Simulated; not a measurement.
# SO2 (sulfur dioxide): B3LYP/def2-TZVPP

Aim: the vertical ionisation energy of SO2 (sulfur dioxide) at B3LYP/def2-TZVPP, from 2 runs. 

The calculation is run with an electronic-structure code.

41 further runs of the same task are left out: 1 that didn't finish, 40 set aside as unsound or not needed.

**Experimental background.**

From NIST CCCBDB, for the gas: vertical ionisation energy 12.5 eV.

The runs below are set against these values where they give the same quantity.

### Step 1. The system as given

SO2 has 3 atoms, charge 0, and is taken as a singlet. As SMILES, `O=S=O`. The coordinates come from a PBE0-D4/def2-TZVP relaxation.

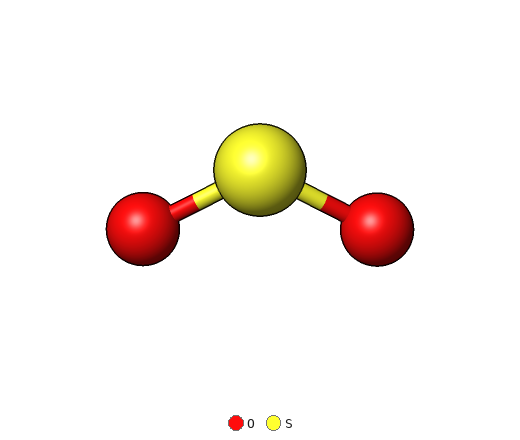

Viewed from a chosen angle; oxygen red, sulfur yellow.

### Step 2. The energy at B3LYP/def2-TZVPP

Input file molecule.yaml:

```yaml
crystal:
  periodic: [false, false, false]
  atoms:
    - {symbol: O, position_ang: [-0.974420, 0.645900, -0.459510]}
    - {symbol: S, position_ang: [0.269520, 0.357380, 0.186790]}
    - {symbol: O, position_ang: [0.704900, -1.003280, 0.272720]}
basis:
  gaussian:
    orbitals: def2-TZVPP
hamiltonian:
  xc: {name: B3LYP}
accuracy: high
output: {orbitals: {seedname: orbitals}}
```

On the command line:

```bash
$ dft run molecule.yaml --threads 1 --pin off --max-ram 3480MiB --events-out events.jsonl --progress --plain --runs-dir runs
```

Standard output:

```text
Warning: RAYON_NUM_THREADS=1 ignored (pool sized by the plan → 1); use --threads N
Functional definition: B3LYP
  name "B3LYP"
  parameter a0 = 0.2
  parameter ax = 0.72
  parameter ac = 0.81
  exchange = (1 - a0 - ax)*slater_x + ax*b88_x + a0*exact_x
  correlation = (1 - ac)*vwn_rpa_c + ac*lyp_c
1620 factors; integrals over basis functions are off by at most 3.2e-9 eV
mean field evaluation 1: about -14923.0821 eV, gradient 7.3e1 eV
mean field evaluation 2: about -14894.1936 eV, gradient 1.5e2 eV
mean field evaluation 4: about -14931.4801 eV, gradient 2.7e0 eV
mean field evaluation 8: about -14931.4948 eV, gradient 1.1e-1 eV
mean field evaluation 16: about -14931.4948 eV, gradient 7.5e-5 eV
mean field -14931.49479419 eV, -548.7223127558 hartree, gradient 4.6e-8 eV, S^2 0.000000; 0 other end points of the search recorded, 0 dependent functions left out
reference -14931.49482188 eV, -548.7223137736 hartree; 16, 16 occupied and 88, 88 virtual orbitals, 1620 factors
Total energy: -14931.49482188 eV, -548.7223137736 hartree
```

It took 4.5 s on 1 thread of Arm Neoverse V1, shared host; peak memory 0.24 GiB.

### Step 3. The doublet cation

Input file input.yaml:

```yaml
crystal:
  periodic: [false, false, false]
  atoms:
    - {symbol: O, position_ang: [-0.974420, 0.645900, -0.459510]}
    - {symbol: S, position_ang: [0.269520, 0.357380, 0.186790]}
    - {symbol: O, position_ang: [0.704900, -1.003280, 0.272720]}
basis:
  gaussian:
    orbitals: def2-TZVPP
total_charge: 1
magnetization:
  spin_polarized: true
  initial_magnetization: 1
hamiltonian:
  xc: {name: B3LYP}
accuracy: high
output:
  orbitals: {seedname: orbitals}
```

On the command line:

```bash
$ dft run input.yaml --threads 1 --pin off --max-ram 3480MiB --events-out events.jsonl --progress --plain --runs-dir runs
```

Standard output:

```text
Warning: RAYON_NUM_THREADS=1 ignored (pool sized by the plan → 1); use --threads N
Functional definition: B3LYP
  name "B3LYP"
  parameter a0 = 0.2
  parameter ax = 0.72
  parameter ac = 0.81
  exchange = (1 - a0 - ax)*slater_x + ax*b88_x + a0*exact_x
  correlation = (1 - ac)*vwn_rpa_c + ac*lyp_c
1620 factors; integrals over basis functions are off by at most 3.2e-9 eV
mean field evaluation 1: about -14899.2284 eV, gradient 7.7e1 eV
mean field evaluation 2: about -14815.8015 eV, gradient 1.7e2 eV
mean field evaluation 4: about -14918.7310 eV, gradient 6.7e0 eV
mean field evaluation 8: about -14919.0871 eV, gradient 5.6e-1 eV
mean field evaluation 16: about -14919.0890 eV, gradient 1.5e-3 eV
mean field evaluation 32: about -14919.0890 eV, gradient 3.1e-8 eV
mean field -14919.08897505 eV, -548.2664073114 hartree, gradient 8.0e-9 eV, S^2 0.759111; 2 other end points of the search recorded, 0 dependent functions left out
reference -14919.08900100 eV, -548.2664082649 hartree; 16, 15 occupied and 88, 89 virtual orbitals, 1620 factors
Total energy: -14919.08900100 eV, -548.2664082649 hartree
```

Wall time 9.6 s (1 thread of Arm Neoverse V1, shared host); peak memory 0.33 GiB.

### Step 4. Outcome

At B3LYP/def2-TZVPP:

```
                                          quantity          value
                         singlet SO2: total energy  -548.72231 Eh
                          singlet SO2: HOMO energy       -9.29 eV
                          singlet SO2: LUMO energy       -3.60 eV
                        singlet SO2: HOMO–LUMO gap        5.69 eV
                      doublet cation: total energy  -548.26641 Eh
doublet cation: HOMO energy (highest over α and β)      -18.43 eV
 doublet cation: LUMO energy (lowest over α and β)      -15.54 eV
                              doublet cation: ⟨S²⟩          0.759
vertical ionisation energy (to the doublet cation)      12.406 eV
```

What this shows: Removing an electron at fixed nuclei costs 12.41 eV (286 kcal/mol). The negative HOMO energy of the first species, 9.29 eV, lies 3.12 eV below that difference. The measured vertical value is 12.50 eV (NIST CCCBDB): this level is 0.09 eV (0.8 %) too low.
